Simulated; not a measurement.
# CuSn3: a one-atom displacement scan and further scans, part 2 of 3

The task, for CuSn3: measure how stiffly atom 4 (Sn) is held and follow a tetragonal deformation at fixed volume.

DFT PBEsol, scalar-relativistic, plane waves, PAW. Earlier steps stand in the parts before.

## Step 6: x = -0.270 Å

input.yaml reads:

```yaml
crystal:
  lattice:
    - [-2.3091160394, 2.3091160394, 4.2260234635]
    - [2.3091160394, -2.3091160394, 4.2260234635]
    - [2.3091160394, 2.3091160394, -4.2260234635]
  atoms:
    - { symbol: Cu, position: [0.0, 0.0, 0.0] }
    - { symbol: Sn, position: [0.75, 0.25, 0.5] }
    - { symbol: Sn, position: [0.25, 0.75, 0.5] }
    - { symbol: Sn, position: [0.5646966987, 0.5215655662, 0.0431311325] }
basis:
  ecutwfc: 420
kpoints:
  mp_grid: { grid: [14, 14, 14] }
hamiltonian:
  xc: pbesol
scf:
  occupations: { method: gaussian, width: 0.15 }
output:
  forces: true
  stress: true
  eigenvalues: true
  write_density: true
  write_potential: true
  elf: true
  volumetric_format: npy
```

On the command line:

```console
dft run input.yaml --threads 1 --pin off --max-ram 2560MiB --backend cpu --events-out ev --progress --plain --runs-dir out
```

The log of the run:

```text
Warning: RAYON_NUM_THREADS=1 ignored (pool sized by the plan → 1); use --threads N
Engine: dft, x86_64-unknown-linux-gnu
Pseudopotentials: kind: paw
Pseudopotential: Cu, paw, valence charge 19, recommended cutoff 420 eV (normal), Cu.paw
Pseudopotential: Sn, paw, valence charge 14, recommended cutoff 420 eV (normal), Sn.paw
Functional definition: PBEsol
  exchange = pbesol_x
  correlation = pbesol_c
Crystal: 4 atoms, lattice volume = 90.133 Å³
Basis set: ecut = 420 eV, 1735 PW (Γ), exchange–correlation on 72×72×72 points (8 copies of the dense FFT grid, shifted against one another)
Bands: 37, of which v1, the nominal top of the filled ones, is band 31 counted from 1 (30 counted from 0)
Symmetry: 2 space group operations
Space group: Cm (ITA 8), of the structure as read, at distance tolerance 4.5e-5 Å
k-points: 744 of 2744 (time reversal used)
Non-local potential: Cu, projectors of the file, l = 0: 3, l = 1: 2, l = 2: 3, l = 3: 1
Non-local potential: Sn, projectors of the file, l = 0: 2, l = 1: 2, l = 2: 2, l = 3: 2
PAW form: soft (Blöchl's): semilocal exchange-correlation on the pseudo side does not see the compensation charge
PAW frozen core: Cu, regenerated for the run's functional, and the local potential with it (the file was generated under x = pbe(κ = 0.804, μ = 0.2195149727645171), c = pbe(β = 0.06672455060314922))
PAW frozen core: Sn, regenerated for the run's functional, and the local potential with it (the file was generated under x = pbe(κ = 0.804, μ = 0.2195149727645171), c = pbe(β = 0.06672455060314922))
PAW one-centre angular grid: Cu, 590 points (default); XC on 64 Gauss nodes
PAW one-centre angular grid: Sn, 590 points (default); XC on 64 Gauss nodes
Initial density: superposition of atomic densities (neutral atoms: chi_scale 0, normalization atom), corrected by the library's trained network
Initial wavefunctions: pseudopotential atomic-orbital guess
Functional: x = pbesol(κ = 0.804, μ = 0.12345679012345678), c = pbesol(β = 0.046)
SCF iter   1: F=—  HF=-24437.083908 eV  |F-HF|=—  |Δ(HF+E_count)|=         —  Δρ=6.52e-3  dr2=2.21e-2  ethr=1.77e-3  ⟨swp⟩=6.8  Hψ=112699  notcnv=0  defer=3
preconditioner: auto → Kerker (q_TF=auto, 2.556 Å⁻¹)  [metal: Δε(μ)=0.001 eV  Ē_g=16.916 eV  σ=0.150 eV  W_gap=0.00  n_scr=22 (ndim 8)  ℏωp=28.5 eV  f_vac=0.000  D(μ)=1.99/eV (n_scr^D=14)]
SCF iter   2: F=—  HF=-24437.078641 eV  |F-HF|=—  |Δ(HF+E_count)|=   5.27e-3  Δρ=1.39e-3  dr2=1.58e-3  ethr=3.62e-5  ⟨swp⟩=2.7  Hψ=53345  notcnv=0  defer=3
SCF iter   3: F=—  HF=-24437.078173 eV  |F-HF|=—  |Δ(HF+E_count)|=   4.68e-4  Δρ=8.43e-4  dr2=6.44e-4  ethr=2.58e-6  ⟨swp⟩=2.2  Hψ=46893  notcnv=0  defer=3
SCF iter   4: F=—  HF=-24437.077981 eV  |F-HF|=—  |Δ(HF+E_count)|=   1.92e-4  Δρ=1.80e-4  dr2=6.59e-5  ethr=1.06e-6  ⟨swp⟩=2.6  Hψ=41581  notcnv=0  defer=3
SCF iter   5: F=—  HF=-24437.077968 eV  |F-HF|=—  |Δ(HF+E_count)|=   1.36e-5  Δρ=8.73e-5  dr2=1.30e-5  ethr=1.08e-7  ⟨swp⟩=2.0  Hψ=34358  notcnv=0  defer=3
SCF iter   6: F=—  HF=-24437.077964 eV  |F-HF|=—  |Δ(HF+E_count)|=   3.79e-6  Δρ=1.46e-5  dr2=3.45e-7  ethr=2.13e-8  ⟨swp⟩=2.0  Hψ=35050  notcnv=0  defer=3
SCF iter   7: F=-24437.077964 eV  HF=-24437.077964 eV  |F-HF|=3.80e-8  |Δ(HF+E_count)|=   6.88e-8  Δρ=8.89e-6  dr2=6.92e-8  ethr=1.64e-10  ⟨swp⟩=13.7  Hψ=215148  notcnv=0
SCF 1 converged in 7 iterations: F = -24437.077964 eV  dr2 = 6.92e-8
  Residual-converged pass: ⟨swp⟩=1.0  Hψ=30510  notcnv=0  max |occ|·‖R‖ = 7.1e-9 eV (tolerance 1.0e-8 eV)  dr2=6.92e-8  dr2_onsite=5.87e-9  max |Δocc| = 3.9e-11
SCF converged after 7 iterations
Free energy (F): -24437.077964 eV
Harris-Foulkes:  -24437.077964 eV  (|F-HF|=3.80e-8)
Internal energy: -24437.055726 eV  (E = F + TS)
E sigma→0 (E₀):  -24437.066845 eV
Entropy (-TS):   -0.022238 eV (-5.559 meV/atom)
Fermi energy:    12.091533 eV
--- Per-component energies (eV) ---
  E_band       = -637.434254
  E_kinetic    = 862.235557
  E_local      = -7426.139553  (includes V_loc(G=0)·N_el)
  E_nonlocal   = 307.380364
  E_hartree    = 3773.429966
  E_xc         = -1227.351653
  E_vxc        = -406.448271  (∫ρ·V_xc dr)
  E_paw        = -13825.453406  (= ΣΔE_a)
  E_vpaw       = -1521.332556  (= ΣTr[D̂ρ^β])
  E_aug_tail   = 0.000272  (compensation charges beyond the density's cutoff)
  E_ewald      = -6902.217996
  E_core_change = 1.060721  (= ΣΔE_core)
  E_smearing   = -0.022238  (= −TS)
  E_closure    = -0.000000  (closes the sum)
  Σ components = -24437.077964   (vs F -24437.077964, Δ=0.00e0)
--- Forces (eV/Å), atoms counted from 1 ---
  atom   1  Cu     0.00000000     0.03214176     0.00228619
  atom   2  Sn     0.00000000    -0.01242147     0.44097949
  atom   3  Sn     0.00000000     0.46969254     0.67531966
  atom   4  Sn     0.00000000    -0.48942281    -1.11860532
  max |Σ_I F_I| component: 2.00e-5 eV/Å
--- Stress (GPa, compression-positive) ---
        0.629795       0.000000       0.000000
        0.000000       1.294880       0.907194
        0.000000       0.907195       0.897018
  P = ⅓ Tr σ = 0.9406 GPa (9.406 kbar)
--- Band table (eV; the first three rows and the last of 744) ---
  k-point 0: bands = ["-99.9700", "-57.5152", "-57.5132", "-57.5094", "-9.5747", "-9.5721", "-9.5259", "-9.5220", "-9.4505", "-9.4499", "-9.3934", "-9.3915", "-9.3578", "-9.3091", "-9.2980", "-9.2779", "-9.2467", "-9.2291", "-9.2189", "0.5294", "7.9590", "8.1773", "8.7389", "8.8200", "9.0282", "9.3278", "9.4802", "9.9857", "10.9525", "10.9754", "11.6124", "11.6764", "12.6094", "12.8516", "13.0900", "15.1218", "15.1375"]
  k-point 1: bands = ["-99.9700", "-57.5152", "-57.5132", "-57.5094", "-9.5756", "-9.5661", "-9.5270", "-9.5171", "-9.4549", "-9.4435", "-9.3969", "-9.3846", "-9.3542", "-9.3112", "-9.2994", "-9.2799", "-9.2521", "-9.2355", "-9.2193", "0.6023", "7.4738", "8.0902", "8.6413", "8.9876", "9.1765", "9.4342", "9.5055", "9.8426", "10.7390", "10.9387", "11.5102", "11.6183", "12.9433", "13.3376", "13.5662", "14.4356", "15.2688"]
  k-point 2: bands = ["-99.9701", "-57.5152", "-57.5132", "-57.5095", "-9.5774", "-9.5534", "-9.5242", "-9.5048", "-9.4617", "-9.4304", "-9.4043", "-9.3679", "-9.3472", "-9.3175", "-9.3060", "-9.2863", "-9.2665", "-9.2473", "-9.2214", "0.8209", "6.7858", "7.7643", "8.4142", "8.8783", "9.2846", "9.5560", "9.6584", "9.9248", "10.2951", "10.4723", "11.6169", "12.1996", "12.6934", "14.1146", "14.2551", "14.7291", "15.7168"]
  k-point 743: bands = ["-99.9701", "-57.5152", "-57.5132", "-57.5095", "-9.6297", "-9.6142", "-9.5539", "-9.5284", "-9.4976", "-9.4102", "-9.4054", "-9.3373", "-9.3194", "-9.3153", "-9.3035", "-9.2401", "-9.2304", "-9.2154", "-9.2001", "2.1337", "3.3895", "6.8887", "8.3623", "8.4755", "9.3572", "9.4481", "9.4522", "9.5123", "9.9635", "10.3068", "15.2056", "15.6437", "15.9901", "16.0495", "16.6874", "16.8677", "18.2286"]
```

Run time: 2.4 min. Hardware: 1 thread of Intel Xeon 6975P-C (Granite Rapids), shared host; peak memory 1.8 GiB.

The maps below are laid out on this run's own conventional cell (a, b, c = 9.631, 4.618, 4.618 Å).

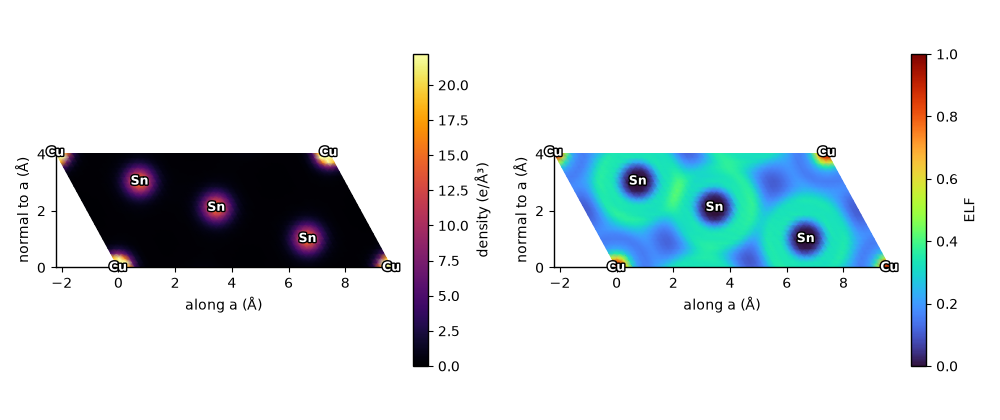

Density (left) and ELF (right) in a lattice plane of the grid's cell (edges 9.63 and 4.62 Å, at 0.000 of the third edge), which holds Cu and Sn. Only atoms in the plane are labelled; the density scale stops at 22.21 e/Å³. Both are smooth fields of the valence electrons: close to the nuclei they are not physical.

## Step 7: Results of the scan

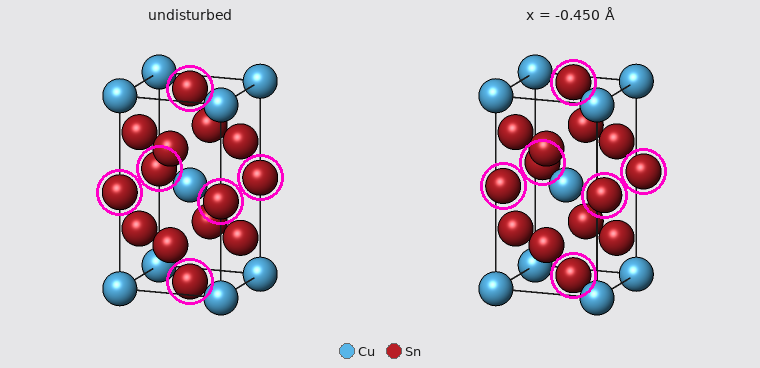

The undisturbed cell and the costliest point of the scan, at one scale, with neighbouring cells. Atom 4 and its images are ringed.

All points in order; energies are free energies above the reference cell:

```
 x (Å)  ΔE (meV/cell)  force on the moved atoms (eV/Å)  pressure (GPa)
-0.450          440.6                            2.297             2.7
-0.270          142.0                            1.116             0.9
 0.000            0.0                            0.000             0.0
 0.360          264.9                           -1.635             1.7
```

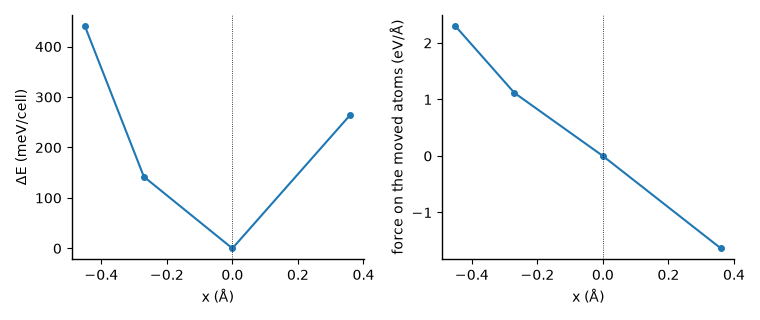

ΔE and force on the moved atoms along the scan.

## Step 8: The undisturbed cell

input.yaml: that of step 6 with these lines changed.

```diff
@@ -9,3 +9,3 @@
     - { symbol: Sn, position: [0.25, 0.75, 0.5] }
-    - { symbol: Sn, position: [0.5646966987, 0.5215655662, 0.0431311325] }
+    - { symbol: Sn, position: [0.5, 0.5, 0.0] }
 basis:
@@ -13,3 +13,3 @@
 kpoints:
-  mp_grid: { grid: [14, 14, 14] }
+  mp_grid: { grid: [16, 16, 16] }
 hamiltonian:
@@ -22,5 +22 @@
   eigenvalues: true
-  write_density: true
-  write_potential: true
-  elf: true
-  volumetric_format: npy
```

On the command line:

```console
dft run input.yaml --threads 1 --pin off --max-ram 2560MiB --backend cpu --events-out ev --progress --plain --runs-dir out
```

The log of the run:

```text
Warning: RAYON_NUM_THREADS=1 ignored (pool sized by the plan → 1); use --threads N
[... 7 set-up lines as earlier in the session ...]
Crystal: 4 atoms, lattice volume = 90.133 Å³
Basis set: ecut = 420 eV, 1735 PW (Γ), exchange–correlation on 72×72×72 points (8 copies of the dense FFT grid, shifted against one another)
Bands: 37, of which v1, the nominal top of the filled ones, is band 31 counted from 1 (30 counted from 0)
Symmetry: 16 space group operations
Space group: I4/mmm (ITA 139), of the structure as read, at distance tolerance 4.5e-5 Å
k-points: 349 of 4096
[... 10 set-up lines as earlier in the session ...]
SCF iter   1: F=—  HF=-24437.229411 eV  |F-HF|=—  |Δ(HF+E_count)|=         —  Δρ=6.41e-3  dr2=2.07e-2  ethr=1.77e-3  ⟨swp⟩=6.7  Hψ=52648  notcnv=0  defer=1
preconditioner: auto → Kerker (q_TF=auto, 2.556 Å⁻¹)  [metal: Δε(μ)=0.004 eV  Ē_g=16.888 eV  σ=0.150 eV  W_gap=0.02  n_scr=22 (ndim 8)  ℏωp=28.5 eV  f_vac=0.000  D(μ)=1.77/eV (n_scr^D=10)]
SCF iter   2: F=—  HF=-24437.224369 eV  |F-HF|=—  |Δ(HF+E_count)|=   5.04e-3  Δρ=1.38e-3  dr2=1.53e-3  ethr=3.40e-5  ⟨swp⟩=2.8  Hψ=25616  notcnv=0  defer=1
SCF iter   3: F=—  HF=-24437.223924 eV  |F-HF|=—  |Δ(HF+E_count)|=   4.45e-4  Δρ=8.29e-4  dr2=6.13e-4  ethr=2.51e-6  ⟨swp⟩=2.1  Hψ=21796  notcnv=0  defer=1
SCF iter   4: F=—  HF=-24437.223732 eV  |F-HF|=—  |Δ(HF+E_count)|=   1.92e-4  Δρ=1.76e-4  dr2=6.83e-5  ethr=1.00e-6  ⟨swp⟩=2.6  Hψ=19057  notcnv=0  defer=1
SCF iter   5: F=—  HF=-24437.223715 eV  |F-HF|=—  |Δ(HF+E_count)|=   1.69e-5  Δρ=8.89e-5  dr2=1.42e-5  ethr=1.12e-7  ⟨swp⟩=2.0  Hψ=16047  notcnv=0  defer=1
SCF iter   6: F=—  HF=-24437.223711 eV  |F-HF|=—  |Δ(HF+E_count)|=   4.12e-6  Δρ=1.32e-5  dr2=2.64e-7  ethr=2.32e-8  ⟨swp⟩=2.0  Hψ=16384  notcnv=0  defer=1
SCF iter   7: F=-24437.223711 eV  HF=-24437.223711 eV  |F-HF|=3.18e-8  |Δ(HF+E_count)|=   9.16e-8  Δρ=8.62e-6  dr2=6.10e-8  ethr=1.64e-10  ⟨swp⟩=8.9  Hψ=60061  notcnv=0
SCF 1 converged in 7 iterations: F = -24437.223711 eV  dr2 = 6.10e-8
SCF converged after 7 iterations
Free energy (F): -24437.223711 eV
Harris-Foulkes:  -24437.223711 eV  (|F-HF|=3.18e-8)
Internal energy: -24437.203888 eV  (E = F + TS)
E sigma→0 (E₀):  -24437.213800 eV
Entropy (-TS):   -0.019823 eV (-4.956 meV/atom)
Fermi energy:    12.096636 eV
--- Per-component energies (eV) ---
  E_band       = -636.206234
  E_kinetic    = 861.638677
  E_local      = -7395.496933  (includes V_loc(G=0)·N_el)
  E_nonlocal   = 307.242298
  E_hartree    = 3758.781125
  E_xc         = -1227.209670
  E_vxc        = -406.239409  (∫ρ·V_xc dr)
  E_paw        = -13825.196357  (= ΣΔE_a)
  E_vpaw       = -1520.923074  (= ΣTr[D̂ρ^β])
  E_aug_tail   = 0.000274  (compensation charges beyond the density's cutoff)
  E_ewald      = -6918.024024
  E_core_change = 1.060721  (= ΣΔE_core)
  E_smearing   = -0.019823  (= −TS)
  E_closure    = 0.000000  (closes the sum)
  Σ components = -24437.223711   (vs F -24437.223711, Δ=0.00e0)
--- Forces (eV/Å), atoms counted from 1 ---
  atom   1  Cu    -0.00000000     0.00000000     0.00000000
  atom   2  Sn    -0.00000000    -0.00000000     0.00000000
  atom   3  Sn     0.00000000     0.00000000     0.00000000
  atom   4  Sn    -0.00000000     0.00000000    -0.00000000
  max |Σ_I F_I| component: 1.39e-17 eV/Å
--- Stress (GPa, compression-positive) ---
        0.169270       0.000000      -0.000000
        0.000000       0.169270       0.000000
        0.000000       0.000000      -0.167850
  P = ⅓ Tr σ = 0.0569 GPa (0.569 kbar)
--- Band table (eV; the first three rows and the last of 349) ---
  k-point 0: bands = ["-99.9568", "-57.5017", "-57.4979", "-57.4979", "-9.5423", "-9.4874", "-9.4874", "-9.4847", "-9.4363", "-9.4234", "-9.3869", "-9.3869", "-9.3395", "-9.3015", "-9.2780", "-9.2640", "-9.2268", "-9.2268", "-9.2112", "0.5899", "8.0040", "8.1898", "8.8701", "8.8701", "9.0658", "9.2728", "9.5135", "9.9408", "11.1731", "11.1731", "11.4242", "11.4242", "12.7384", "12.7667", "12.9242", "15.1384", "15.1384"]
  k-point 1: bands = ["-99.9568", "-57.5017", "-57.4979", "-57.4979", "-9.5370", "-9.4914", "-9.4858", "-9.4818", "-9.4308", "-9.4288", "-9.3897", "-9.3767", "-9.3375", "-9.3018", "-9.2803", "-9.2659", "-9.2321", "-9.2301", "-9.2134", "0.6461", "7.6244", "8.1406", "8.7176", "9.0307", "9.1711", "9.4598", "9.4732", "9.8124", "10.8948", "11.1004", "11.3766", "11.4947", "12.9886", "13.1509", "13.3310", "14.5636", "15.2463"]
  k-point 2: bands = ["-99.9568", "-57.5017", "-57.4979", "-57.4979", "-9.5233", "-9.4986", "-9.4810", "-9.4723", "-9.4427", "-9.4119", "-9.3967", "-9.3574", "-9.3327", "-9.3026", "-9.2885", "-9.2704", "-9.2475", "-9.2391", "-9.2175", "0.8146", "7.0292", "7.9465", "8.4630", "8.9207", "9.3291", "9.5125", "9.6916", "9.8100", "10.4207", "10.5896", "11.5976", "12.0016", "12.9338", "13.9144", "14.1666", "14.1965", "15.5869"]
  k-point 348: bands = ["-99.9568", "-57.5018", "-57.4979", "-57.4979", "-9.5669", "-9.5669", "-9.5172", "-9.5122", "-9.4594", "-9.3895", "-9.3693", "-9.3200", "-9.3200", "-9.3008", "-9.2941", "-9.2300", "-9.2113", "-9.2050", "-9.2050", "2.3455", "3.2399", "6.9682", "8.4168", "8.4168", "9.3745", "9.4657", "9.4657", "9.5218", "9.9815", "10.3144", "15.2686", "15.7634", "16.0301", "16.0301", "16.6623", "16.6623", "18.2948"]
```

It took 28 s on 1 thread of Intel Xeon 6975P-C (Granite Rapids), shared host; peak memory 1 GiB.

Reference values: F = -24437.2237 eV; pressure 0.06 GPa; largest force 0.000 eV/Å; gap on the mesh none (metal).

## Step 9: Changed: hubbard.sites [{species: Cu, l: d, u_eff: 8.0}], hubbard.double_counting fll, n_extra_bands 2

input.yaml: that of step 8 with these lines changed.

```diff
@@ -16,7 +16,9 @@
   xc: pbesol
+  hubbard: { sites: [{ species: Cu, l: d, u_eff: 8.0 }], double_counting: fll }
 scf:
   occupations: { method: gaussian, width: 0.15 }
+  n_extra_bands: 2
 output:
   forces: true
+  eigenvalues: true
   stress: true
-  eigenvalues: true
```

On the command line:

```console
dft run input.yaml --threads 1 --pin off --max-ram 2560MiB --backend cpu --events-out ev --progress --plain --runs-dir out
```

The log of the run (excerpt; [...] marks lines left out):

```text
Warning: RAYON_NUM_THREADS=1 ignored (pool sized by the plan → 1); use --threads N
Cu: projections on atomic orbitals take those of the free atom [Ne] 3s2 3p6 3d10 4s1, of charge +0.00 (hamiltonian.pseudopotentials.projection_atoms); the dataset's partial waves leave at most 2.0e-6 of an orbital's norm unspanned inside its sphere
[...]
  atom   1  Cu    -0.00000000     0.00000000    -0.00000000
  atom   2  Sn     0.00000000     0.00000000     0.00000000
  atom   3  Sn     0.00000000    -0.00000000     0.00000000
  atom   4  Sn    -0.00000000     0.00000000     0.00000000
[...]
--- Stress (GPa, compression-positive) ---
        1.128535      -0.000000       0.000000
       -0.000000       1.128535      -0.000000
        0.000000       0.000000       1.097377
  P = ⅓ Tr σ = 1.1181 GPa (11.181 kbar)
--- Band table (eV; the first three rows and the last of 349) ---
[...]
Occupation matrices written to <dir>
```

Wall time 41 s (1 thread of Intel Xeon 6975P-C (Granite Rapids), shared host); peak memory 1.7 GiB.

```
    run     ending                                          energy change  pressure (GPa)  gap (eV)  force (eV/Å)  cycles  time
 step 8  converged                                                      0             0.1      0.00          0.00       7  28 s
variant  converged  +144.9 meV/atom (U changed: no physical gain or loss)             1.1      0.00          0.00       8  41 s
```

Changing the Hubbard U and band count moves the energy by +144.9 meV/atom, and the pressure goes from 0.1 to 1.1 GPa. The U term adds an energy of its own, so the shift says nothing about which run is better. Cost: 8 SCF cycles against 7, 41 s against 28 s.

## Step 10: Setting up a tetragonal deformation path

At fixed volume and fractional coordinates, lengths along (0.000, 0.000, 1.000) are scaled against those across it; ρ is that ratio over its starting value.

[end of part 2 of 3]
